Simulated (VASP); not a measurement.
# Lattice of HgBr2 across functionals, part 2 of 3

Aim: relax HgBr2 at several levels and hold each cell against experiment. LASPH is on for some levels and off for others; the table marks which. The start is a cell from a database of measured crystal structures.

VASP 6.6.1, plane waves and PAW; the level of theory is named at each step.

So far. Step 2 (Relaxation with PBEsol): It ends with a largest force of 0.007 eV/Å and a pressure of 0.01 GPa. The volume lies -1.3 % from that of the database's start, which holds the thermal and zero-point expansion of its experiment. The conventional cell has a = 4.487, b = 6.794 and c = 12.713 Å.

## Step 3: Relaxation with LDA

This step: LDA; plane waves and PAW (Hg, Br) (VASP 6.6.1).

LDA, the lowest rung, knows the local density alone.

The input, INCAR:

```
SYSTEM = HgBr2
PREC = Accurate
ENCUT = 520
EDIFF = 1E-06
NELM = 100
ISMEAR = -1
SIGMA = 0.05
LREAL = .FALSE.
ALGO = Normal
GGA = CA
NBANDS = 32
LORBIT = 11
LWAVE = .FALSE.
LCHARG = .FALSE.
KPAR = 2
IBRION = 2
NSW = 60
ISIF = 3
EDIFFG = -0.01
```

The input, POSCAR:

```
HgBr2
1.0
    2.3140000000     -3.4010000000      0.0000000000
    2.3140000000      3.4010000000      0.0000000000
    0.0000000000      0.0000000000     12.4760000000
Hg Br
2 4
Direct
    0.8313000000      0.1687000000      0.4959000000
    0.1687000000      0.8313000000      0.9959000000
    0.0994000000      0.9006000000      0.3654000000
    0.9006000000      0.0994000000      0.8654000000
    0.4363000000      0.5637000000      0.1267000000
    0.5637000000      0.4363000000      0.6267000000
```

The input, KPOINTS:

```
Automatic mesh
0
Gamma
6 6 2
0 0 0
```

The projector-augmented-wave data sets are Hg and Br (PBE family, release 64).

Started as:

```
> mpirun -np 2 vasp_std
```

What it wrote:

```text
[banner, memory and clock lines left out]
running    2 mpi-ranks, on    1 nodes
 distrk:  each k-point on    1 cores,    2 groups
 distr:  one band on    1 cores,    1 groups

 POSCAR found type information on POSCAR HgBr
 POSCAR found :  2 types and       6 ions
 [... a notice as in an earlier step ...]

 LDA part: xc-table for (Slater(with rela. corr.)+CA(PZ))
 , standard interpolation
 POSCAR, INCAR and KPOINTS ok, starting setup
 FFT: planning ... GRIDC
 FFT: planning ... GRID_SOFT
 FFT: planning ... GRID
 WAVECAR not read
 entering main loop
       N       E                     dE             d eps       ncg     rms          rms(c)
DAV:   1     0.379365823627E+03    0.37937E+03   -0.23016E+04  1664   0.141E+03
DAV:   2     0.141862747297E+02   -0.36518E+03   -0.35460E+03  2016   0.307E+02
DAV:   3    -0.139277088932E+02   -0.28114E+02   -0.27971E+02  2008   0.843E+01
DAV:   4    -0.142584383131E+02   -0.33073E+00   -0.33049E+00  1792   0.100E+01
DAV:   5    -0.142621787496E+02   -0.37404E-02   -0.37399E-02  2016   0.102E+00    0.131E+01
DAV:   6    -0.129898137618E+02    0.12724E+01   -0.27435E+00  1936   0.203E+01    0.104E+01
DAV:   7    -0.129433089871E+02    0.46505E-01   -0.12972E+00  1856   0.616E+00    0.449E+00
DAV:   8    -0.129263208140E+02    0.16988E-01   -0.26605E-01  1784   0.478E+00    0.694E-01
DAV:   9    -0.129203930249E+02    0.59278E-02   -0.29684E-02  1744   0.186E+00    0.250E-01
DAV:  10    -0.129204404685E+02   -0.47444E-04   -0.25026E-03  1952   0.272E-01    0.159E-01
DAV:  11    -0.129204184087E+02    0.22060E-04   -0.17883E-04  1744   0.106E-01    0.474E-02
DAV:  12    -0.129204260109E+02   -0.76022E-05   -0.40664E-05  1800   0.357E-02    0.173E-02
DAV:  13    -0.129204246682E+02    0.13427E-05   -0.37688E-06  1520   0.123E-02    0.716E-03
DAV:  14    -0.129204248822E+02   -0.21398E-06   -0.67272E-07   952   0.429E-03
   1 F= -.12920425E+02 E0= -.12920425E+02  d E =-.129204E+02
 curvature:   0.00 expect dE= 0.000E+00 dE for cont linesearch  0.000E+00
 trial: gam= 0.00000 g(F)=  0.730E-02 g(S)=  0.262E-01 ort = 0.000E+00 (trialstep = 0.100E+01)
 search vector abs. value=  0.335E-01
 bond charge predicted
       N       E                     dE             d eps       ncg     rms          rms(c)
DAV:   1    -0.131671632875E+02   -0.24674E+00   -0.60095E+00  1664   0.168E+01    0.304E+00
DAV:   2    -0.129777335004E+02    0.18943E+00   -0.49060E-01  1704   0.613E+00    0.942E-01
DAV:   3    -0.129547474106E+02    0.22986E-01   -0.67372E-02  1848   0.151E+00    0.886E-01
DAV:   4    -0.129514230851E+02    0.33243E-02   -0.68831E-03  1760   0.519E-01    0.181E-01
DAV:   5    -0.129507715246E+02    0.65156E-03   -0.24434E-03  1968   0.432E-01    0.135E-01
DAV:   6    -0.129507800746E+02   -0.85500E-05   -0.29930E-04  1760   0.112E-01    0.220E-02
DAV:   7    -0.129507762578E+02    0.38168E-05   -0.57495E-05  1728   0.720E-02    0.170E-02
DAV:   8    -0.129507763395E+02   -0.81716E-07   -0.45170E-06  1776   0.134E-02
   2 F= -.12950776E+02 E0= -.12950776E+02  d E =-.303515E-01
[... from here on, the cycles between the ionic steps are left out ...]
   3 F= -.12997249E+02 E0= -.12997249E+02  d E =-.768246E-01
   4 F= -.13011089E+02 E0= -.13011089E+02  d E =-.138399E-01
   5 F= -.13042406E+02 E0= -.13042406E+02  d E =-.451561E-01
   6 F= -.13066674E+02 E0= -.13066674E+02  d E =-.694248E-01
   7 F= -.13066755E+02 E0= -.13066755E+02  d E =-.695055E-01
   8 F= -.13067153E+02 E0= -.13067153E+02  d E =-.397672E-03
   9 F= -.13068298E+02 E0= -.13068298E+02  d E =-.154296E-02
  10 F= -.13070367E+02 E0= -.13070367E+02  d E =-.361225E-02
  11 F= -.13073649E+02 E0= -.13073649E+02  d E =-.689445E-02
  12 F= -.13076736E+02 E0= -.13076736E+02  d E =-.998080E-02
  13 F= -.13077561E+02 E0= -.13077561E+02  d E =-.825354E-03
  14 F= -.13079249E+02 E0= -.13079249E+02  d E =-.251282E-02
  15 F= -.13079063E+02 E0= -.13079063E+02  d E =-.232772E-02
  16 F= -.13079754E+02 E0= -.13079754E+02  d E =-.301774E-02
  17 F= -.13080176E+02 E0= -.13080176E+02  d E =-.422334E-03
  18 F= -.13080852E+02 E0= -.13080851E+02  d E =-.109799E-02
  19 F= -.13081462E+02 E0= -.13081462E+02  d E =-.610657E-03
  20 F= -.13082793E+02 E0= -.13082793E+02  d E =-.194178E-02
  21 F= -.13083164E+02 E0= -.13083164E+02  d E =-.231250E-02
  22 F= -.13083386E+02 E0= -.13083386E+02  d E =-.253498E-02
  23 F= -.13083894E+02 E0= -.13083894E+02  d E =-.507627E-03
  24 F= -.13084022E+02 E0= -.13084022E+02  d E =-.635918E-03
  25 F= -.13084213E+02 E0= -.13084213E+02  d E =-.190792E-03
  26 F= -.13084229E+02 E0= -.13084229E+02  d E =-.206922E-03
  27 F= -.13084461E+02 E0= -.13084461E+02  d E =-.231418E-03
  28 F= -.13084737E+02 E0= -.13084737E+02  d E =-.507964E-03
  29 F= -.13084833E+02 E0= -.13084833E+02  d E =-.952603E-04
  30 F= -.13084975E+02 E0= -.13084975E+02  d E =-.238190E-03
 curvature:  -4.45 expect dE=-0.180E-03 dE for cont linesearch -0.509E-06
 ZBRENT: extrapolating
 opt :   1.0796  next Energy=   -13.084976 (dE=-0.239E-03)
 bond charge predicted
       N       E                     dE             d eps       ncg     rms          rms(c)
DAV:   1    -0.130849882953E+02   -0.13039E-04   -0.98349E-04  1664   0.173E-01    0.223E-02
DAV:   2    -0.130849802385E+02    0.80568E-05   -0.35792E-05  1872   0.424E-02    0.977E-03
DAV:   3    -0.130849777545E+02    0.24840E-05   -0.30793E-06  1408   0.107E-02    0.679E-03
DAV:   4    -0.130849770900E+02    0.66451E-06   -0.13784E-06   856   0.690E-03
  31 F= -.13084977E+02 E0= -.13084977E+02  d E =-.239810E-03
 curvature:  -4.29 expect dE=-0.149E-03 dE for cont linesearch -0.254E-05
 trial: gam=-0.11532 g(F)=  0.167E-04 g(S)=  0.180E-04 ort = 0.451E-04 (trialstep = 0.422E+00)
 search vector abs. value=  0.699E-04
 reached required accuracy - stopping structural energy minimisation
```

The job ended after 17 min (2 MPI ranks of AMD EPYC 7R43, shared host; peak memory 0.67 GiB; 33 min of CPU time).

From OUTCAR (step 3):

```text
 Found     26 irreducible k-points:

   NELECT =      52.0000    total number of electrons

 E-fermi :   1.1946

 k-point     1 :       0.0000    0.0000    0.0000
  band No.  band energies     occupation
    ...
     22      -0.2041      2.00000
     23      -0.1384      2.00000
     24       0.0201      2.00000
     25       0.1383      2.00000
     26       0.3115      2.00000
     27       1.9110      0.00000
     28       3.4474      0.00000
     29       4.8995      0.00000
     30       4.9510      0.00000
     31       7.0136      0.00000
    ...

 k-point     2 :       0.1667    0.0000    0.0000
  band No.  band energies     occupation
    ...
     22      -0.5947      2.00000
     23      -0.5436      2.00000
     24      -0.0898      2.00000
     25       0.0645      2.00000
     26       0.3006      2.00000
     27       2.6707      0.00000
     28       3.3497      0.00000
     29       5.6588      0.00000
     30       5.7460      0.00000
     31       6.6048      0.00000
    ...

  Total       -0.0143183     -0.0432318      0.0127398      0.0000000      0.0000000      0.0000000
  in kB       -0.1346864     -0.4066639      0.1198384      0.0000000      0.0000000      0.0000000
  external PRESSURE =      -0.1405039 kB  Pullay stress =       0.0000000 kB

  energy-cutoff  :      520.00
  volume of cell :      170.33
      direct lattice vectors                 reciprocal lattice vectors
     2.104456968 -3.385318541  0.000000000     0.237590983 -0.147696589  0.000000000
     2.104456968  3.385318541  0.000000000     0.237590983  0.147696589  0.000000000
     0.000000000  0.000000000 11.953885237     0.000000000  0.000000000  0.083654810

 POSITION                                       TOTAL-FORCE (eV/Angst)
 -----------------------------------------------------------------------------------
      2.10446     -2.29659      5.92666         0.000000      0.004636      0.008540
      2.10446      2.29659     11.90360         0.000000     -0.004636      0.008540
      2.10446      2.44566      4.35039         0.000000     -0.004323     -0.005700
      2.10446     -2.44566     10.32733         0.000000      0.004323     -0.005700
      2.10446      0.27024      1.53339         0.000000      0.004413     -0.002840
      2.10446     -0.27024      7.51033         0.000000     -0.004413     -0.002840
 -----------------------------------------------------------------------------------
    total drift:                                0.000000      0.000000     -0.000552

  FREE ENERGIE OF THE ION-ELECTRON SYSTEM (eV)
  ---------------------------------------------------
  free  energy   TOTEN  =       -13.0849770900 eV

  energy  without entropy=      -13.0849770619  energy(sigma->0) =      -13.08497708

 total charge
# of ion       s       p       d       tot
------------------------------------------
    1        0.644   0.320   9.445  10.408
    2        0.644   0.320   9.445  10.408
    3        1.617   3.149   0.022   4.787
    4        1.617   3.149   0.022   4.787
    5        1.616   3.149   0.021   4.786
    6        1.616   3.149   0.021   4.786
--------------------------------------------------
tot          7.754  13.235  18.975  39.964

[... 9 parts as in an earlier step ...]

[... 5 further parts left out ...]
```

The PAW data sets were made with PBE, though LDA sets exist; this is a small mismatch. After so large a change of volume the plane waves of the start cell no longer fit, so the final stress carries a basis-set error.

The steps of the relaxation (22 of 31):

| step | energy less that of the first step (eV) | largest force (eV/Å) | pressure (GPa) | volume (Å³) |
| --- | --- | --- | --- | --- |
| 1 | 0.0000 | 0.2090 | -0.72 | 196.37 |
| 2 | -0.0304 | 0.2633 | -0.35 | 192.20 |
| 4 | -0.0907 | 0.4090 | 0.92 | 179.42 |
| 5 | -0.1220 | 0.2651 | 0.55 | 177.03 |
| 7 | -0.1463 | 0.0819 | 0.02 | 171.89 |
| 8 | -0.1467 | 0.0799 | 0.01 | 171.92 |
| 10 | -0.1499 | 0.0621 | -0.02 | 172.12 |
| 11 | -0.1532 | 0.0774 | -0.06 | 172.40 |
| 12 | -0.1563 | 0.1515 | -0.15 | 172.92 |
| 14 | -0.1588 | 0.0691 | -0.03 | 172.51 |
| 15 | -0.1586 | 0.1079 | 0.18 | 171.89 |
| 17 | -0.1598 | 0.0533 | 0.02 | 172.30 |
| 18 | -0.1604 | 0.0671 | -0.14 | 172.54 |
| 20 | -0.1624 | 0.0246 | -0.04 | 171.78 |
| 21 | -0.1627 | 0.0804 | 0.13 | 170.64 |
| 22 | -0.1630 | 0.0519 | 0.07 | 171.07 |
| 24 | -0.1636 | 0.0283 | -0.05 | 170.88 |
| 25 | -0.1638 | 0.0138 | 0.03 | 170.61 |
| 27 | -0.1640 | 0.0168 | 0.00 | 170.58 |
| 28 | -0.1643 | 0.0291 | -0.10 | 170.70 |
| 30 | -0.1646 | 0.0103 | -0.02 | 170.34 |
| 31 | -0.1646 | 0.0097 | -0.01 | 170.33 |

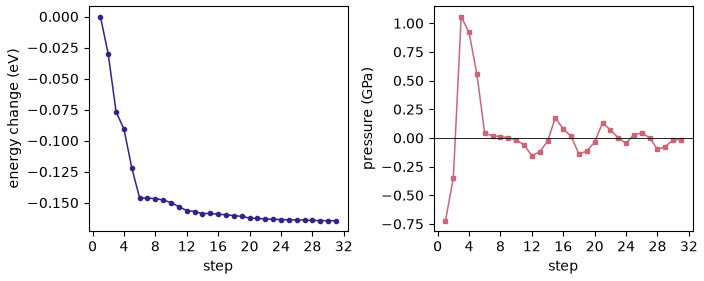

Energy and pressure along the relaxation.

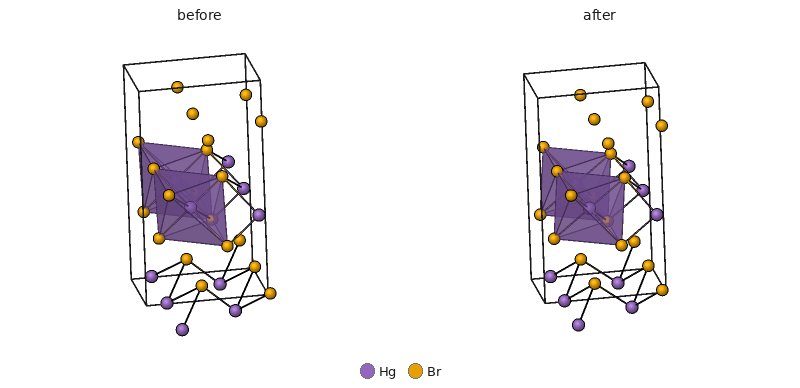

Before and after, at one scale. Bonds to atoms that aren't drawn are left out.

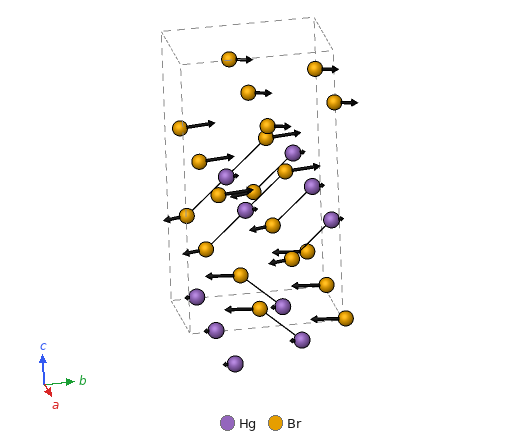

Displacements in the relaxation, exaggerated, measured against the changing cell; the longest in the cell stands for 0.27 Å. Bonds to atoms that aren't drawn are left out. 2×1×1 conventional cells are drawn. Some periodic images of atoms are drawn too.

| conventional cell, symmetrised | before | after | change |
| --- | --- | --- | --- |
| a (Å) | 4.628 | 4.209 | -9.1 % |
| b (Å) | 6.802 | 6.771 | -0.5 % |
| c (Å) | 12.476 | 11.954 | -4.2 % |
| volume (Å³/atom) | 32.73 | 28.39 | -13.3 % |

The atoms that moved most (Å, as changes of fractional coordinates times the final cell):

| atom | dx | dy | dz | length |
| --- | --- | --- | --- | --- |
| Br3 | 0.000 | -0.267 | -0.018 | 0.267 |
| Br4 | 0.000 | 0.267 | -0.018 | 0.267 |
| Br6 | 0.000 | 0.161 | 0.019 | 0.162 |
| Br5 | 0.000 | -0.161 | 0.019 | 0.162 |
| Hg2 | 0.000 | 0.053 | -0.001 | 0.053 |
| Hg1 | 0.000 | -0.053 | -0.001 | 0.053 |

Final coordinates:

```cif
data_structure
_symmetry_space_group_name_H-M 'P 1'
_symmetry_Int_Tables_number 1
_cell_length_a 3.9861
_cell_length_b 3.9861
_cell_length_c 11.9539
_cell_angle_alpha 90.000
_cell_angle_beta 90.000
_cell_angle_gamma 116.266
_cell_volume 170.33
loop_
_atom_site_label
_atom_site_type_symbol
_atom_site_fract_x
_atom_site_fract_y
_atom_site_fract_z
_atom_site_occupancy
Hg1 Hg 0.83920 0.16080 0.49579 1
Hg2 Hg 0.16080 0.83920 0.99579 1
Br3 Br 0.13878 0.86122 0.36393 1
Br4 Br 0.86122 0.13878 0.86393 1
Br5 Br 0.46009 0.53991 0.12828 1
Br6 Br 0.53991 0.46009 0.62828 1
```

Numbers from this step:

| Quantity | Value |
| --- | --- |
| free energy (TOTEN) | -13.08 eV |
| Fermi energy | 1.195 eV |
| pressure | -0.01405 GPa |
| valence top at k | -0.3333, 0.3333, 0 |
| SCF cycles over all ionic steps | 200 |
| gap on the k-mesh | 1.518 eV |
| least direct gap on the k-mesh | 1.599 eV |

It ends at 28.39 Å³/atom, -13.3 % from the start, with -0.01 GPa left. The conventional cell has a = 4.209, b = 6.771 and c = 11.954 Å. That is far more than a functional's usual error.

## Step 4: Relaxation with PBE

This step: PBE; plane waves and PAW (Hg, Br) (VASP 6.6.1).

PBE, the usual starting point, adds the gradient of the density.

Changes to INCAR since step 3:

```diff
@@ -9,3 +9,3 @@
 ALGO = Normal
-GGA = CA
+GGA = PE
 NBANDS = 32
```

POSCAR is that of step 3.

KPOINTS is that of step 3.

Started as:

```
> mpirun -np 2 vasp_std
```

What it wrote:

```text
[banner, memory and clock lines left out]
running    2 mpi-ranks, on    1 nodes
[...]
LDA part: xc-table for (Slater+PW92), standard interpolation
 POSCAR, INCAR and KPOINTS ok, starting setup
[...]
entering main loop
       N       E                     dE             d eps       ncg     rms          rms(c)
DAV:   1     0.385595155212E+03    0.38560E+03   -0.23135E+04  1664   0.141E+03
DAV:   2     0.171904919570E+02   -0.36840E+03   -0.35832E+03  2024   0.309E+02
DAV:   3    -0.104481059877E+02   -0.27639E+02   -0.27506E+02  2000   0.840E+01
DAV:   4    -0.107632429731E+02   -0.31514E+00   -0.31493E+00  1800   0.988E+00
[...]
DAV:  12    -0.953581986521E+01   -0.28464E-04   -0.73807E-05  1912   0.507E-02    0.304E-02
DAV:  13    -0.953581932332E+01    0.54189E-06   -0.22536E-05  1800   0.409E-02    0.855E-03
DAV:  14    -0.953581968214E+01   -0.35882E-06   -0.31032E-06  1744   0.962E-03
   1 F= -.95358197E+01 E0= -.95358197E+01  d E =-.953582E+01
[... from here on, the cycles between the ionic steps are left out ...]
   2 F= -.96237585E+01 E0= -.96237585E+01  d E =-.879388E-01
   3 F= -.96611350E+01 E0= -.96611350E+01  d E =-.125315E+00
   5 F= -.96895050E+01 E0= -.96895050E+01  d E =-.283700E-01
   7 F= -.96991838E+01 E0= -.96991838E+01  d E =-.380487E-01
   9 F= -.97024302E+01 E0= -.97024302E+01  d E =0.137660E-01
  11 F= -.97201773E+01 E0= -.97201773E+01  d E =-.212235E-02
  13 F= -.97217829E+01 E0= -.97217829E+01  d E =-.372799E-02
  15 F= -.97221760E+01 E0= -.97221760E+01  d E =-.393092E-03
  17 F= -.97228071E+01 E0= -.97228071E+01  d E =-.631079E-03
  19 F= -.97244172E+01 E0= -.97244172E+01  d E =-.224117E-02
  21 F= -.97245516E+01 E0= -.97245516E+01  d E =-.237563E-02
  23 F= -.97247239E+01 E0= -.97247239E+01  d E =-.172244E-03
  25 F= -.97250503E+01 E0= -.97250503E+01  d E =-.326393E-03
  26 F= -.97251169E+01 E0= -.97251169E+01  d E =-.665904E-04
  27 F= -.97251191E+01 E0= -.97251191E+01  d E =-.688570E-04
[...]
reached required accuracy - stopping structural energy minimisation
```

The job ended after 17 min (2 MPI ranks; peak memory 0.76 GiB; 34 min of CPU time).

OUTCAR, selected parts (step 4):

```text
  Total        0.0378434     -0.0255156     -0.0337899      0.0000000      0.0000000      0.0000000
  in kB        0.2531698     -0.1706973     -0.2260520      0.0000000      0.0000000      0.0000000
  external PRESSURE =      -0.0478598 kB  Pullay stress =       0.0000000 kB

 POSITION                                       TOTAL-FORCE (eV/Angst)
 -----------------------------------------------------------------------------------
      2.50252     -2.34593      6.76039         0.000000      0.002321     -0.005503
      2.50252      2.34593     13.57242         0.000000     -0.002321     -0.005503
      2.50252      2.81737      5.11756         0.000000      0.000842      0.008082
      2.50252     -2.81737     11.92959         0.000000     -0.000842      0.008082
      2.50252      0.47589      1.58263         0.000000      0.009503     -0.002579
      2.50252     -0.47589      8.39466         0.000000     -0.009503     -0.002579
 -----------------------------------------------------------------------------------
    total drift:                                0.000000      0.000000     -0.000462

  FREE ENERGIE OF THE ION-ELECTRON SYSTEM (eV)
  ---------------------------------------------------
  free  energy   TOTEN  =        -9.7251191401 eV

  energy  without entropy=       -9.7251191400  energy(sigma->0) =       -9.72511914

[... 2 parts as in an earlier step ...]

[... 2 further parts left out ...]
[key lines of the parts left out:]
E-fermi :  -0.8681
```

Relaxation path (22 of 27):

| step | energy less that of the first step (eV) | largest force (eV/Å) | pressure (GPa) | volume (Å³) |
| --- | --- | --- | --- | --- |
| 1 | 0.0000 | 0.5553 | 3.01 | 196.37 |
| 2 | -0.0879 | 0.4877 | -1.02 | 214.36 |
| 3 | -0.1253 | 0.1661 | 0.21 | 207.53 |
| 5 | -0.1537 | 0.1117 | 0.14 | 214.27 |
| 6 | -0.1767 | 0.0165 | 0.15 | 224.58 |
| 7 | -0.1634 | 0.2511 | 0.44 | 245.89 |
| 8 | -0.1804 | 0.0728 | 0.22 | 231.82 |
| 10 | -0.1822 | 0.0186 | -0.03 | 234.41 |
| 11 | -0.1844 | 0.0170 | -0.02 | 235.47 |
| 12 | -0.1860 | 0.0212 | 0.01 | 237.39 |
| 13 | -0.1860 | 0.0216 | 0.01 | 237.53 |
| 15 | -0.1864 | 0.0462 | -0.10 | 238.28 |
| 16 | -0.1865 | 0.0451 | -0.09 | 238.28 |
| 17 | -0.1870 | 0.0410 | -0.08 | 238.28 |
| 18 | -0.1877 | 0.0329 | -0.06 | 238.28 |
| 20 | -0.1878 | 0.0331 | 0.13 | 238.15 |
| 21 | -0.1887 | 0.0174 | 0.04 | 238.24 |
| 22 | -0.1889 | 0.0203 | 0.00 | 238.67 |
| 23 | -0.1889 | 0.0228 | -0.02 | 238.78 |
| 25 | -0.1892 | 0.0099 | 0.03 | 239.03 |
| 26 | -0.1893 | 0.0121 | -0.02 | 239.59 |
| 27 | -0.1893 | 0.0098 | 0.00 | 239.49 |

| conventional cell, symmetrised | before | after | change |
| --- | --- | --- | --- |
| a (Å) | 4.628 | 5.005 | +8.1 % |
| b (Å) | 6.802 | 7.024 | +3.3 % |
| c (Å) | 12.476 | 13.624 | +9.2 % |
| volume (Å³/atom) | 32.73 | 39.92 | +22.0 % |

The atoms that moved most (Å, as changes of fractional coordinates times the final cell):

| atom | dx | dy | dz | length |
| --- | --- | --- | --- | --- |
| Br6 | 0.000 | -0.028 | -0.144 | 0.146 |
| Br5 | 0.000 | 0.028 | -0.144 | 0.146 |
| Br4 | 0.000 | -0.003 | 0.139 | 0.139 |
| Br3 | 0.000 | 0.003 | 0.139 | 0.139 |
| Hg1 | 0.000 | -0.019 | 0.004 | 0.019 |
| Hg2 | 0.000 | 0.019 | 0.004 | 0.019 |

The relaxed structure:

```xyz
6
Lattice="2.5025 -3.5122 0.0000 2.5025 3.5122 0.0000 0.0000 0.0000 13.6241" Properties=species:S:1:pos:R:3 pbc="T T T"
Hg    2.5025   -2.3459    6.7604
Hg    2.5025    2.3459   13.5724
Br    2.5025    2.8174    5.1176
Br    2.5025   -2.8174   11.9296
Br    2.5025    0.4759    1.5826
Br    2.5025   -0.4759    8.3947
```

It ends at 39.92 Å³/atom, +22.0 % from the start, with 0.00 GPa left. The conventional cell has a = 5.005, b = 7.024 and c = 13.624 Å. That is far more than a functional's usual error.

(Part 2 of 3 ends here.)

[Lines on the potential files, build, host, timing and source positions are cut from VASP's logs without a mark.]

[Logs are printed without paths, hosts, clocks, repeated set-up lines and the standing remarks that a program may print on its own settings, such as how far it seeks lower states.]

[Hosts, paths, dates, database ids (printed as entryN), source tags and the programs' standing remarks are cut or masked in the printed files.]

[A measured line is paired with the nearest computed mode of its activity, which favours agreement.]

[In band tables of VASP the shares of atoms and orbitals are scaled to a sum of 1 inside the atoms' spheres.]
